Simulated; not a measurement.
CH₇NSi₂: molecular dynamics (part 1 of 2)

System: CH₇NSi₂.
Method: RKS BLYP/6-31G*.

The geometry comes from this level: PBE0-D4/def2-TZVP. Figures and captions count atoms from 1; the log counts them from 0 in places.

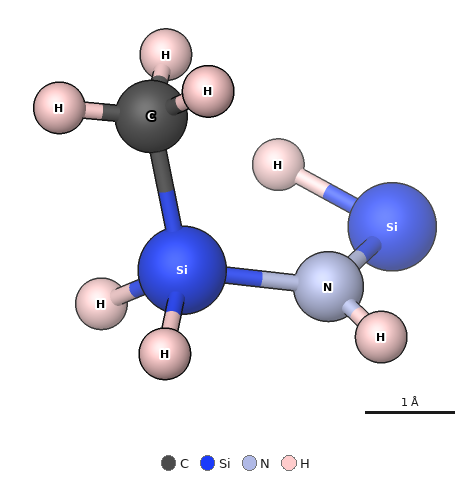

Fig. 1: The input geometry (ball-and-stick view, seen at a tilt). Bond lengths as drawn: C–H 1.09 Å, C–Si 1.86 Å, H–N 1.01 Å, H–Si 1.49 to 1.54 Å and N–Si 1.72 to 1.75 Å.

### Input file
```yaml
crystal:
  periodic: [false, false, false]
  atoms:
    - {symbol: C, position_ang: [-1.004140, 1.063481, -0.373238]}
    - {symbol: Si, position_ang: [-0.483441, -0.664394, 0.084157]}
    - {symbol: N, position_ang: [1.067409, -0.678191, 0.900348]}
    - {symbol: Si, position_ang: [2.602670, -0.305072, 0.228770]}
    - {symbol: H, position_ang: [-1.968366, 1.050298, -0.888294]}
    - {symbol: H, position_ang: [-1.098775, 1.691655, 0.515548]}
    - {symbol: H, position_ang: [-0.269014, 1.518722, -1.041134]}
    - {symbol: H, position_ang: [-1.472868, -1.268479, 1.021524]}
    - {symbol: H, position_ang: [1.056105, -0.936163, 1.878069]}
    - {symbol: H, position_ang: [2.035437, -0.017288, -1.172154]}
    - {symbol: H, position_ang: [-0.399716, -1.511570, -1.132995]}
basis:
  gaussian: {orbitals: "6-31G*"}
hamiltonian: {xc: {name: BLYP}}
md: {timestep: 0.5 fs, n_steps: 30, ensemble: nvt_langevin, temperature: 700, initial_velocities: maxwell_boltzmann, friction: 0.01, seed: 10}
```

Command:
```bash
dft run in.yaml --threads 2 --pin off --events-out ev --progress --plain --max-ram 4352MiB
```

### The program's output
```
Functional definition: BLYP
  name "BLYP"
  cite "Becke, Phys. Rev. A 38, 3098 (1988) doi:10.1103/PhysRevA.38.3098"
  cite "Lee, Yang & Parr, Phys. Rev. B 37, 785 (1988) doi:10.1103/PhysRevB.37.785"
  parameter beta = 0.0042
  parameter a = 0.04918
  parameter b = 0.132
  parameter c = 0.2533
  parameter d = 0.349
  exchange = b88_x(beta = beta)
  correlation = lyp_c(a = a, b = b, c = c, d = d)
1067 factors; their error is unknown
mean field evaluation 1: about -18379.1589 eV, gradient 8.3e1 eV
mean field evaluation 2: about -18316.8942 eV, gradient 1.5e2 eV
mean field evaluation 4: about -18393.4033 eV, gradient 1.5e1 eV
mean field evaluation 8: about -18393.9714 eV, gradient 1.7e-1 eV
mean field evaluation 16: about -18393.8828 eV, gradient 3.3e-4 eV
mean field -18393.88277304 eV, -675.9627240875 hartree, gradient 3.2e-5 eV, S^2 0.000000; 0 other end points of the search recorded, 0 dependent functions left out
the calculation of the forces begins
reference -18393.88310202 eV, -675.9627361775 hartree; 24, 24 occupied and 58, 58 virtual orbitals, 1067 factors
md step     0: t =     0.00 fs  T =   636.4 K  F+E_penalty+E_count = -18393.88277304 eV  E_kin = 0.904820 eV  (28 SCF iters)
these checks for a lower state are left out or cut short: starts, cluster_reference, orbital_swaps, neighbouring_geometries, increment
1067 factors; their error is unknown
mean field -18393.85655777 eV, -675.9617606942 hartree, gradient 1.1e-5 eV, S^2 0.000000; 0 other end points of the search recorded, 0 dependent functions left out
the calculation of the forces begins
reference -18393.85688663 eV, -675.9617727795 hartree; 24, 24 occupied and 58, 58 virtual orbitals, 1067 factors
md step     1: t =     0.50 fs  T =   610.1 K  F+E_penalty+E_count = -18393.85655777 eV  E_kin = 0.867514 eV  (30 SCF iters)
[... from here on the SCF iterations and repeated set-up lines of each step are left out, up to the last step ...]
md step     2: t =     1.00 fs  T =   571.5 K  F+E_penalty+E_count = -18393.80409204 eV  E_kin = 0.812600 eV  (30 SCF iters)
md step     3: t =     1.50 fs  T =   512.1 K  F+E_penalty+E_count = -18393.73961461 eV  E_kin = 0.728071 eV  (30 SCF iters)
md step     4: t =     2.00 fs  T =   462.6 K  F+E_penalty+E_count = -18393.68089394 eV  E_kin = 0.657793 eV  (30 SCF iters)
md step     5: t =     2.50 fs  T =   439.2 K  F+E_penalty+E_count = -18393.64338768 eV  E_kin = 0.624511 eV  (30 SCF iters)
md step     6: t =     3.00 fs  T =   436.1 K  F+E_penalty+E_count = -18393.63266695 eV  E_kin = 0.620083 eV  (31 SCF iters)
md step     7: t =     3.50 fs  T =   455.3 K  F+E_penalty+E_count = -18393.63805681 eV  E_kin = 0.647343 eV  (31 SCF iters)
md step     8: t =     4.00 fs  T =   442.7 K  F+E_penalty+E_count = -18393.64963086 eV  E_kin = 0.629492 eV  (31 SCF iters)
md step     9: t =     4.50 fs  T =   476.1 K  F+E_penalty+E_count = -18393.66204098 eV  E_kin = 0.676878 eV  (31 SCF iters)
md step    10: t =     5.00 fs  T =   499.7 K  F+E_penalty+E_count = -18393.66524726 eV  E_kin = 0.710449 eV  (31 SCF iters)
md step    11: t =     5.50 fs  T =   477.9 K  F+E_penalty+E_count = -18393.65462123 eV  E_kin = 0.679575 eV  (31 SCF iters)
md step    12: t =     6.00 fs  T =   426.8 K  F+E_penalty+E_count = -18393.63576488 eV  E_kin = 0.606878 eV  (31 SCF iters)
md step    13: t =     6.50 fs  T =   384.9 K  F+E_penalty+E_count = -18393.61525867 eV  E_kin = 0.547238 eV  (31 SCF iters)
md step    14: t =     7.00 fs  T =   377.0 K  F+E_penalty+E_count = -18393.59611624 eV  E_kin = 0.536106 eV  (30 SCF iters)
md step    15: t =     7.50 fs  T =   369.3 K  F+E_penalty+E_count = -18393.58115838 eV  E_kin = 0.525061 eV  (31 SCF iters)
md step    16: t =     8.00 fs  T =   373.5 K  F+E_penalty+E_count = -18393.57632926 eV  E_kin = 0.531082 eV  (31 SCF iters)
md step    17: t =     8.50 fs  T =   401.1 K  F+E_penalty+E_count = -18393.58098860 eV  E_kin = 0.570330 eV  (31 SCF iters)
md step    18: t =     9.00 fs  T =   450.9 K  F+E_penalty+E_count = -18393.58911970 eV  E_kin = 0.641072 eV  (29 SCF iters)
md step    19: t =     9.50 fs  T =   446.1 K  F+E_penalty+E_count = -18393.59786772 eV  E_kin = 0.634344 eV  (31 SCF iters)
md step    20: t =    10.00 fs  T =   447.4 K  F+E_penalty+E_count = -18393.60247319 eV  E_kin = 0.636077 eV  (31 SCF iters)
md step    21: t =    10.50 fs  T =   467.8 K  F+E_penalty+E_count = -18393.59711068 eV  E_kin = 0.665131 eV  (31 SCF iters)
md step    22: t =    11.00 fs  T =   470.4 K  F+E_penalty+E_count = -18393.57931720 eV  E_kin = 0.668834 eV  (31 SCF iters)
md step    23: t =    11.50 fs  T =   444.3 K  F+E_penalty+E_count = -18393.55188584 eV  E_kin = 0.631769 eV  (31 SCF iters)
md step    24: t =    12.00 fs  T =   470.3 K  F+E_penalty+E_count = -18393.51899682 eV  E_kin = 0.668655 eV  (31 SCF iters)
md step    25: t =    12.50 fs  T =   452.1 K  F+E_penalty+E_count = -18393.48688458 eV  E_kin = 0.642787 eV  (31 SCF iters)
md step    26: t =    13.00 fs  T =   459.6 K  F+E_penalty+E_count = -18393.46561020 eV  E_kin = 0.653432 eV  (31 SCF iters)
md step    27: t =    13.50 fs  T =   470.9 K  F+E_penalty+E_count = -18393.46196256 eV  E_kin = 0.669490 eV  (31 SCF iters)
md step    28: t =    14.00 fs  T =   487.4 K  F+E_penalty+E_count = -18393.47563652 eV  E_kin = 0.693025 eV  (31 SCF iters)
md step    29: t =    14.50 fs  T =   523.2 K  F+E_penalty+E_count = -18393.50329892 eV  E_kin = 0.743894 eV  (31 SCF iters)
these checks for a lower state are left out or cut short: starts, cluster_reference, orbital_swaps, neighbouring_geometries, increment
1067 factors; their error is unknown
mean field -18393.53678997 eV, -675.9500094445 hartree, gradient 1.7e-5 eV, S^2 0.000000; 0 other end points of the search recorded, 0 dependent functions left out
the calculation of the forces begins
reference -18393.53712411 eV, -675.9500217238 hartree; 24, 24 occupied and 58, 58 virtual orbitals, 1067 factors
1067 factors; their error is unknown
mean field evaluation 256: about -18393.5312 eV, gradient 5.6e0 eV
mean field -18393.53678997 eV, -675.9500094445 hartree, gradient 1.9e-5 eV, S^2 0.000000; 1 other end points of the search recorded, 0 dependent functions left out
the calculation of the forces begins
reference -18393.53712411 eV, -675.9500217238 hartree; 24, 24 occupied and 58, 58 virtual orbitals, 1067 factors
md step    30: t =    15.00 fs  T =   543.5 K  F+E_penalty+E_count = -18393.53678997 eV  E_kin = 0.772751 eV  (29 SCF iters)
```

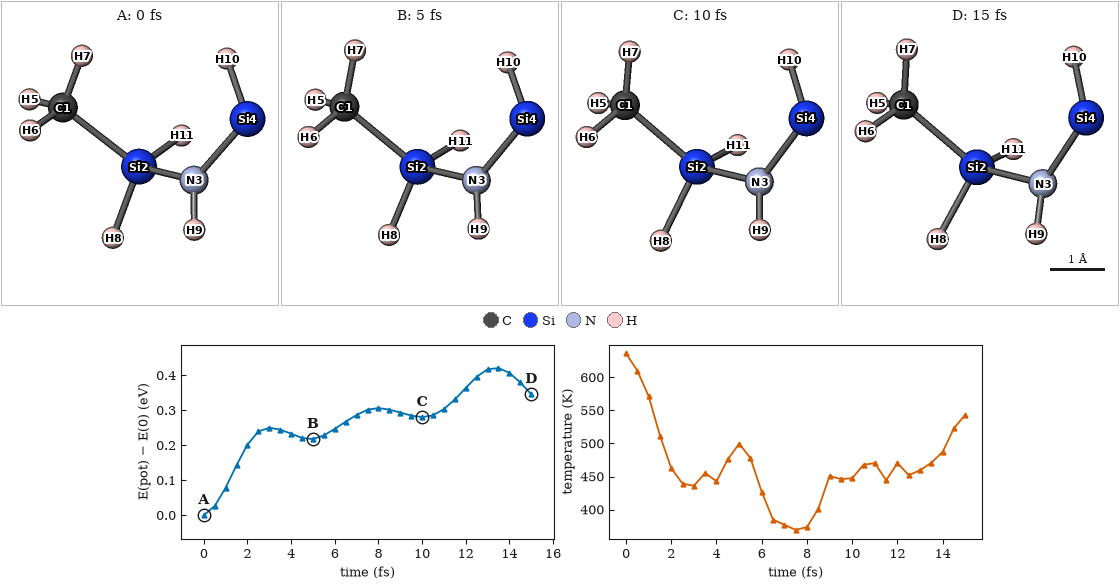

Fig. 2: Frames of the molecular dynamics (ball-and-stick, seen at a tilt) above the curves, on which the letters mark them. The trajectory kept here has 31 frames over 15 fs. The temperature starts at 636 K, ranges from 369 to 636 K and averages 455 K over the second half. The potential energy ends 0.346 eV above its first value. After an unweighted best fit of the last frame on the first, the root-mean-square displacement is 0.20 Å, and H7 has moved furthest (0.37 Å).

```
Total energy: -18393.53712411 eV, -675.9500217238 hartree
Atom 0 at    -1.000224     1.042276    -0.419261 Å, force     0.295441     1.031060    -1.004767 eV/Å
Atom 1 at    -0.495346    -0.687062     0.041847 Å, force     0.100266    -1.071391     0.537227 eV/Å
Atom 2 at     1.103179    -0.894588     0.874098 Å, force    -1.004373     0.278959    -0.029519 eV/Å
Atom 3 at     2.607569    -0.189017     0.334039 Å, force     0.089836    -0.123383    -0.736419 eV/Å
Atom 4 at    -1.930124     0.818117    -0.962521 Å, force    -0.142943     0.318816    -0.537823 eV/Å
Atom 5 at    -1.354221     1.548844     0.454245 Å, force    -0.294941     0.430482     1.205579 eV/Å
Atom 6 at    -0.392691     1.851276    -0.955757 Å, force    -0.399456    -1.431983     0.190527 eV/Å
Atom 7 at    -1.591400    -1.121688     1.067584 Å, force     0.655617     0.189948    -0.518508 eV/Å
Atom 8 at     0.960500    -1.125380     1.869854 Å, force     0.390632     0.055955    -0.162704 eV/Å
Atom 9 at     2.112820    -0.046314    -1.216984 Å, force     0.183909     0.002989     0.859378 eV/Å
Atom 10 at    -0.601366    -1.651591    -1.123439 Å, force     0.126013     0.318549     0.197029 eV/Å
Dipole moment:    -0.327231     0.113446     0.164914 e Å
```

### Trajectory as extended XYZ (Å, eV, eV/Å), 19 of the 31 frames kept, from step=0 to step=30
```
11
Properties=species:S:1:pos:R:3:forces:R:3 step=0 time_fs=0.0 energy=-18393.88277 temperature=636.4
C    -1.0041    1.0635   -0.3732   -0.0507   0.1087  -0.0328
Si   -0.4834   -0.6644    0.0842   -0.5194  -0.3057  -0.2221
N     1.0674   -0.6782    0.9003   -0.1167  -0.0776   0.1337
Si    2.6027   -0.3051    0.2288    1.0516   0.1709  -0.1430
H    -1.9684    1.0503   -0.8883   -0.3126   0.0327  -0.1675
H    -1.0988    1.6917    0.5155   -0.0461   0.2327   0.2567
H    -0.2690    1.5187   -1.0411    0.1953   0.1695  -0.2013
H    -1.4729   -1.2685    1.0215   -0.1442  -0.0957   0.1234
H     1.0561   -0.9362    1.8781    0.0083  -0.1534   0.5890
H     2.0354   -0.0173   -1.1722   -0.0425   0.0426  -0.1977
H    -0.3997   -1.5116   -1.1330   -0.0231  -0.1247  -0.1383
11
Properties=species:S:1:pos:R:3:forces:R:3 step=2 time_fs=1.0 energy=-18393.80409 temperature=571.5
C    -1.0000    1.0597   -0.3709    0.7095  -0.3533  -1.4455
Si   -0.4880   -0.6630    0.0828    0.0603  -0.2812  -0.6556
N     1.0665   -0.6901    0.8917    0.0300  -0.1854   0.7199
Si    2.6055   -0.2967    0.2354    0.9796   0.1326  -0.0580
H    -1.9431    1.0265   -0.8928   -0.8439  -0.0109  -0.3845
H    -1.1260    1.6363    0.5022   -0.1287   1.1480   1.3617
H    -0.2819    1.5460   -1.0670   -0.0831  -0.0934   0.3493
H    -1.4591   -1.2511    0.9971   -0.5670  -0.3136   0.5283
H     1.0738   -0.9494    1.8811   -0.0853  -0.0442   0.1120
H     2.0293   -0.0208   -1.1513   -0.0333   0.0991  -0.3814
H    -0.4043   -1.5228   -1.1270   -0.0380  -0.0978  -0.1462
11
Properties=species:S:1:pos:R:3:forces:R:3 step=3 time_fs=1.5 energy=-18393.73961 temperature=512.1
C    -0.9975    1.0579   -0.3704    1.0191  -0.4715  -2.0433
Si   -0.4900   -0.6622    0.0818    0.3372  -0.2776  -0.8381
N     1.0662   -0.6960    0.8879    0.1025  -0.2299   0.9597
Si    2.6067   -0.2924    0.2388    0.9415   0.1164  -0.0330
H    -1.9323    1.0139   -0.8958   -1.0454  -0.0348  -0.4715
H    -1.1399    1.6148    0.4975   -0.1886   1.4889   1.8035
H    -0.2886    1.5613   -1.0791   -0.1993  -0.2256   0.5984
H    -1.4538   -1.2431    0.9873   -0.7584  -0.4080   0.7071
H     1.0830   -0.9564    1.8822   -0.1387   0.0006  -0.0865
H     2.0270   -0.0225   -1.1430   -0.0257   0.1231  -0.4505
H    -0.4072   -1.5283   -1.1247   -0.0443  -0.0816  -0.1458
11
Properties=species:S:1:pos:R:3:forces:R:3 step=5 time_fs=2.5 energy=-18393.64339 temperature=439.2
C    -0.9910    1.0546   -0.3702    1.0330  -0.4366  -2.7073
Si   -0.4933   -0.6611    0.0798    0.7838  -0.2753  -1.0917
N     1.0657   -0.7082    0.8811    0.2365  -0.2572   1.2098
Si    2.6085   -0.2840    0.2457    0.8644   0.0901  -0.0123
H    -1.9196    0.9894   -0.9084   -1.0474  -0.0679  -0.4223
H    -1.1703    1.5821    0.4991   -0.2610   1.7561   2.0975
H    -0.3060    1.5890   -1.0970   -0.2619  -0.3768   0.9266
H    -1.4473   -1.2278    0.9743   -1.0581  -0.5454   0.9836
H     1.0985   -0.9639    1.8812   -0.2371   0.0266  -0.2609
H     2.0232   -0.0302   -1.1307   -0.0041   0.1608  -0.5537
H    -0.4158   -1.5372   -1.1193   -0.0481  -0.0744  -0.1692
11
Properties=species:S:1:pos:R:3:forces:R:3 step=7 time_fs=3.5 energy=-18393.63806 temperature=455.3
C    -0.9838    1.0531   -0.3722    0.3075  -0.0548  -2.4953
Si   -0.4963   -0.6604    0.0774    1.0259  -0.3589  -1.1517
N     1.0651   -0.7208    0.8762    0.3349  -0.1941   1.1099
Si    2.6099   -0.2762    0.2531    0.7932   0.0619   0.0176
H    -1.9194    0.9611   -0.9282   -0.6091  -0.0354  -0.1153
H    -1.2042    1.5651    0.5160   -0.1685   1.4329   1.4585
H    -0.3283    1.6144   -1.1065   -0.1722  -0.4016   1.0434
H    -1.4505   -1.2153    0.9709   -1.1496  -0.5589   1.0599
H     1.1116   -0.9656    1.8746   -0.3187  -0.0370  -0.1102
H     2.0226   -0.0383   -1.1193    0.0071   0.1933  -0.6542
H    -0.4257   -1.5478   -1.1155   -0.0507  -0.0474  -0.1625
```

Timing: the run behind this (11 atoms in its input) took 51 s of wall time on 2 threads of Arm Neoverse V1. The host was shared, so the time is rough. The program was a development build.
